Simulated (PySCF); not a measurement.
# SiH2Cl2 (dichlorosilane (DCS)): SVWN5/STO-6G

Aim: the vertical ionisation energy of SiH2Cl2 (dichlorosilane (DCS)) at SVWN5/STO-6G, from 2 runs. Input form: a Python script.

The results are computed with PySCF 2.14.0.

### 1 The molecule

SiH2Cl2 has 5 atoms, charge 0, and is taken as a singlet. SMILES: `Cl[SiH2]Cl`. The shape is that of a PBE0-D4/def2-TZVP optimisation.

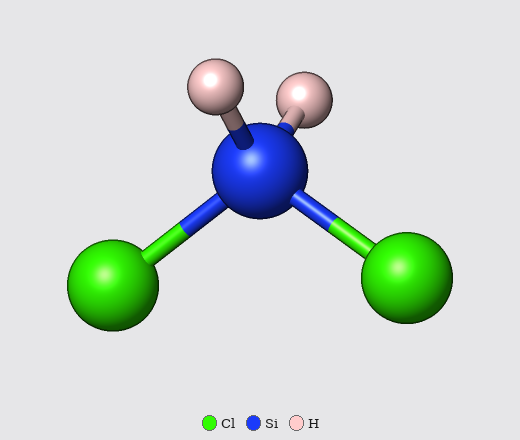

The structure, seen from a chosen angle (chlorine green, silicon blue, hydrogen pink).

### 2 A single-point energy at SVWN5/STO-6G

Contents of input.py:

```python
from pyscf import gto, dft

system = gto.M(
    atom='''
Cl    -1.957945    -0.743418     3.041136
Si     0.258515    -0.135493    -0.054613
Cl    -1.510269     2.261624    -2.501997
H      0.665184    -2.574185    -1.343973
H      2.639003     1.051822     0.781213
''',
    spin=0,
    verbose=4,
    unit='bohr',
    max_memory=1860,
    basis='sto-6g',
)

mf = dft.RKS(system)
mf.xc = 'svwn'
mf.conv_tol = 1e-10
mf.grids.level = 5
mf.kernel()
if not mf.converged:
    mf = mf.newton().run(mf.mo_coeff, mf.mo_occ)

e_tot = mf.e_tot
print('E = %.10f Eh' % e_tot)
```

Run with:

```
$ OMP_NUM_THREADS=1 python input.py
```

Output:

```text
PySCF version 2.14.0

[INPUT] num. atoms = 5
[INPUT] num. electrons = 50
[INPUT] charge = 0
[INPUT] spin (= nelec alpha-beta = 2S) = 0
[INPUT] symmetry False subgroup None
[INPUT] Mole.unit = bohr
[INPUT] Symbol           X                Y                Z      unit          X                Y                Z       unit  Magmom
[INPUT]  1 Cl    -1.036099874235  -0.393399863788   1.609299866508 AA   -1.957945000000  -0.743418000000   3.041136000000 Bohr   0.0
[INPUT]  2 Si     0.136800246681  -0.071699807839  -0.028899955020 AA    0.258515000000  -0.135493000000  -0.054613000000 Bohr   0.0
[INPUT]  3 Cl    -0.799199937159   1.196799880470  -1.323999794190 AA   -1.510269000000   2.261624000000  -2.501997000000 Bohr   0.0
[INPUT]  4 H      0.352000213869  -1.362200038692  -0.711199883692 AA    0.665184000000  -2.574185000000  -1.343973000000 Bohr   0.0
[INPUT]  5 H      1.396500247150   0.556600232344   0.413400116474 AA    2.639003000000   1.051822000000   0.781213000000 Bohr   0.0

nuclear repulsion = 191.963434623564
number of shells = 17
number of NR pGTOs = 174
number of NR cGTOs = 29
basis = sto-6g
ecp = {}

******** <class 'pyscf.dft.rks.RKS'> ********
method = RKS
initial guess = minao
damping factor = 0
level_shift factor = 0
DIIS = <class 'pyscf.scf.diis.CDIIS'>
diis_start_cycle = 1
diis_space = 8
diis_damp = 0
SCF conv_tol = 1e-10
SCF conv_tol_grad = None
SCF max_cycles = 50
direct_scf = True
direct_scf_tol = 1e-13
XC library pyscf.dft.libxc version 7.0.0
    S. Lehtola, C. Steigemann, M. J.T. Oliveira, and M. A.L. Marques.,  SoftwareX 7, 1–5 (2018)
XC functionals = svwn
    P. A. M. Dirac.,  Math. Proc. Cambridge Philos. Soc. 26, 376 (1930)
    F. Bloch.,  Z. Phys. 57, 545 (1929)
    S. H. Vosko, L. Wilk, and M. Nusair.,  Can. J. Phys. 58, 1200 (1980)
radial grids:
    Treutler-Ahlrichs [JCP 102, 346 (1995); DOI:10.1063/1.469408] (M4) radial grids

becke partition: Becke, JCP 88, 2547 (1988); DOI:10.1063/1.454033
pruning grids: <function nwchem_prune>
grids dens level: 5
symmetrized grids: False
atomic radii adjust function: <function treutler_atomic_radii_adjust>
small_rho_cutoff = 0
Set gradient conv threshold to 1e-05
Initial guess from minao.
tot grids = 176728
init E= -1202.30183284424
  HOMO = -0.339318462617527  LUMO = 0.00952152174535789  gap/eV = 9.49242
cycle= 1 E= -1202.57631541238  delta_E= -0.274  |g|= 0.406  |ddm|= 2.47
  HOMO = -0.178643708031199  LUMO = 0.036358111972138  gap/eV = 5.85050
cycle= 2 E= -1202.5320157829  delta_E= 0.0443  |g|= 0.542  |ddm|= 1.99
  HOMO = -0.205568738944031  LUMO = 0.0735434649607232  gap/eV = 7.59503
cycle= 3 E= -1202.65781576447  delta_E= -0.126  |g|= 0.00584  |ddm|= 1.11
  HOMO = -0.207540090587838  LUMO = 0.0715512669262296  gap/eV = 7.59446
cycle= 4 E= -1202.65782867138  delta_E= -1.29e-05  |g|= 0.00211  |ddm|= 0.0163
  HOMO = -0.2073508294839  LUMO = 0.0718455421465609  gap/eV = 7.59732
cycle= 5 E= -1202.65783058023  delta_E= -1.91e-06  |g|= 0.000466  |ddm|= 0.00494
  HOMO = -0.207395268283842  LUMO = 0.0718307225810295  gap/eV = 7.59813
cycle= 6 E= -1202.6578307134  delta_E= -1.33e-07  |g|= 5.83e-06  |ddm|= 0.00132
  HOMO = -0.207395667193577  LUMO = 0.071831507553486  gap/eV = 7.59816
cycle= 7 E= -1202.65783071342  delta_E= -1.34e-11  |g|= 5.02e-07  |ddm|= 1.22e-05
  HOMO = -0.207395698244313  LUMO = 0.071831568745944  gap/eV = 7.59816
Extra cycle  E= -1202.65783071341  delta_E= 1.59e-12  |g|= 4.89e-07  |ddm|= 2.75e-06
converged SCF energy = -1202.65783071341
E = -1202.6578307134 Eh
```

Run time: 2.8 s. Hardware: 1 thread of Arm Neoverse V2, shared host; peak memory 0.15 GiB.

### 3 The doublet cation

Contents of input.py:

```python
from pyscf import gto, dft

molecule = gto.Mole()
molecule.atom = '''
Cl    -1.036100    -0.393400     1.609300
Si     0.136800    -0.071700    -0.028900
Cl    -0.799200     1.196800    -1.324000
H      0.352000    -1.362200    -0.711200
H      1.396500     0.556600     0.413400
'''
molecule.charge = 1
molecule.verbose = 4
molecule.max_memory = 1860
molecule.spin = 1
molecule.basis = 'sto-6g'
molecule.build()

calc0 = dft.UKS(molecule)
calc0.xc = 'svwn'
calc0.conv_tol = 1e-10
calc0.grids.level = 5
calc0.kernel()
if not calc0.converged:
    calc0 = calc0.newton().run(calc0.mo_coeff, calc0.mo_occ)

e_tot = calc0.e_tot
print('E = %.10f Eh' % e_tot)
```

Run with:

```
$ OMP_NUM_THREADS=1 python input.py
```

Output:

```text
PySCF version 2.14.0

[INPUT] num. atoms = 5
[INPUT] num. electrons = 49
[INPUT] charge = 1
[INPUT] spin (= nelec alpha-beta = 2S) = 1
[INPUT] symmetry False subgroup None
[INPUT] Mole.unit = angstrom
[INPUT] Symbol           X                Y                Z      unit          X                Y                Z       unit  Magmom
[INPUT]  1 Cl    -1.036100000000  -0.393400000000   1.609300000000 AA   -1.957945237662  -0.743418257404   3.041136252263 Bohr   0.0
[INPUT]  2 Si     0.136800000000  -0.071700000000  -0.028900000000 AA    0.258514533841  -0.135493363131  -0.054613085000 Bohr   0.0
[INPUT]  3 Cl    -0.799200000000   1.196800000000  -1.324000000000 AA   -1.510269118752   2.261624225879  -2.501997388924 Bohr   0.0
[INPUT]  4 H      0.352000000000  -1.362200000000  -0.711200000000 AA    0.665183595847  -2.574184926883  -1.343973219791 Bohr   0.0
[INPUT]  5 H      1.396500000000   0.556600000000   0.413400000000 AA    2.639002532955   1.051821560933   0.781212779895 Bohr   0.0

nuclear repulsion = 191.96342107857
number of shells = 17
number of NR pGTOs = 174
number of NR cGTOs = 29
basis = sto-6g
ecp = {}

******** <class 'pyscf.dft.uks.UKS'> ********
method = UKS
initial guess = minao
damping factor = 0
level_shift factor = 0
DIIS = <class 'pyscf.scf.diis.CDIIS'>
diis_start_cycle = 1
diis_space = 8
diis_damp = 0
SCF conv_tol = 1e-10
SCF conv_tol_grad = None
SCF max_cycles = 50
direct_scf = True
direct_scf_tol = 1e-13
number electrons alpha = 25  beta = 24
XC library pyscf.dft.libxc version 7.0.0
    S. Lehtola, C. Steigemann, M. J.T. Oliveira, and M. A.L. Marques.,  SoftwareX 7, 1–5 (2018)
XC functionals = svwn
    P. A. M. Dirac.,  Math. Proc. Cambridge Philos. Soc. 26, 376 (1930)
    F. Bloch.,  Z. Phys. 57, 545 (1929)
    S. H. Vosko, L. Wilk, and M. Nusair.,  Can. J. Phys. 58, 1200 (1980)
radial grids:
    Treutler-Ahlrichs [JCP 102, 346 (1995); DOI:10.1063/1.469408] (M4) radial grids

[... 57 lines left out ...]
SCF not converged.
SCF energy = -1202.31036656066 after 50 cycles  <S^2> = 0.75082764  2S+1 = 2.0008275
[... 1 line left out ...]
******** <class 'pyscf.soscf.newton_ah.SecondOrderUKS'> ********
method = SecondOrderUKS
initial guess = minao
damping factor = 0
level_shift factor = 0
DIIS = <class 'pyscf.scf.diis.CDIIS'>
diis_start_cycle = 1
diis_space = 8
diis_damp = 0
SCF conv_tol = 1e-10
SCF conv_tol_grad = None
SCF max_cycles = 50
direct_scf = True
direct_scf_tol = 1e-13
number electrons alpha = 25  beta = 24
XC library pyscf.dft.libxc version 7.0.0
    S. Lehtola, C. Steigemann, M. J.T. Oliveira, and M. A.L. Marques.,  SoftwareX 7, 1–5 (2018)
XC functionals = svwn
    P. A. M. Dirac.,  Math. Proc. Cambridge Philos. Soc. 26, 376 (1930)
    F. Bloch.,  Z. Phys. 57, 545 (1929)
    S. H. Vosko, L. Wilk, and M. Nusair.,  Can. J. Phys. 58, 1200 (1980)
radial grids:
    Treutler-Ahlrichs [JCP 102, 346 (1995); DOI:10.1063/1.469408] (M4) radial grids

becke partition: Becke, JCP 88, 2547 (1988); DOI:10.1063/1.454033
pruning grids: <function nwchem_prune>
grids dens level: 5
symmetrized grids: False
atomic radii adjust function: <function treutler_atomic_radii_adjust>
small_rho_cutoff = 0
******** <class 'pyscf.dft.uks.UKS'> Newton solver flags ********
SCF tol = 1e-10
conv_tol_grad = None
max. SCF cycles = 50
direct_scf = True
direct_scf_tol = 1e-13
max_cycle_inner = 12
max_stepsize = 0.05
ah_start_tol = 1e+09
ah_level_shift = 0
ah_conv_tol = 1e-12
ah_lindep = 1e-14
ah_start_cycle = 1
ah_max_cycle = 40
ah_grad_trust_region = 2.5
kf_interval = 4
kf_trust_region = 5
canonicalization = True
Set conv_tol_grad to 1e-05
[... the frontier-level lines of each cycle are left out ...]
Initial guess E= -1202.31036656066  |g|= 6.3775e-05
macro= 0  E= -1202.31036656717  delta_E= -6.50789e-09  |g|= 6.3775e-05  1 KF 3 JK
macro= 1  E= -1202.31036656717  delta_E= -1.81899e-12  |g|= 6.28077e-07  1 KF 2 JK
Canonicalize SCF orbitals
macro X = 2  E=-1202.31036656717  |g|= 6.28077e-07  total 3 KF 8 JK
converged SCF energy = -1202.31036656717  <S^2> = 0.75082765  2S+1 = 2.0008275
E = -1202.3103665672 Eh
```

It took 6.9 s on 1 thread of Arm Neoverse V2, shared host; peak memory 0.18 GiB.

### 4 Summary of results

At SVWN5/STO-6G:

| quantity | value |
| --- | --- |
| singlet SiH2Cl2: total energy | -1202.65783 Eh |
| singlet SiH2Cl2: dipole moment | 2.61 D |
| singlet SiH2Cl2: HOMO energy | -5.64 eV |
| singlet SiH2Cl2: LUMO energy | 1.95 eV |
| singlet SiH2Cl2: HOMO–LUMO gap | 7.60 eV |
| doublet cation: total energy | -1202.31037 Eh |
| doublet cation: HOMO energy (highest over α and β) | -13.43 eV |
| doublet cation: LUMO energy (lowest over α and β) | -13.22 eV |
| doublet cation: ⟨S²⟩ | 0.751 |
| vertical ionisation energy (to the doublet cation) | 9.455 eV |

What this shows: Removing an electron at fixed nuclei costs 9.45 eV (912 kJ/mol). −ε(HOMO) before ionisation, 5.64 eV, is 3.81 eV below this ionisation energy. In a minimal basis such a difference can be off by several eV, whatever the method. Mulliken charges (singlet SiH2Cl2) run from -0.29 on Cl1 to +0.66 on Si2.
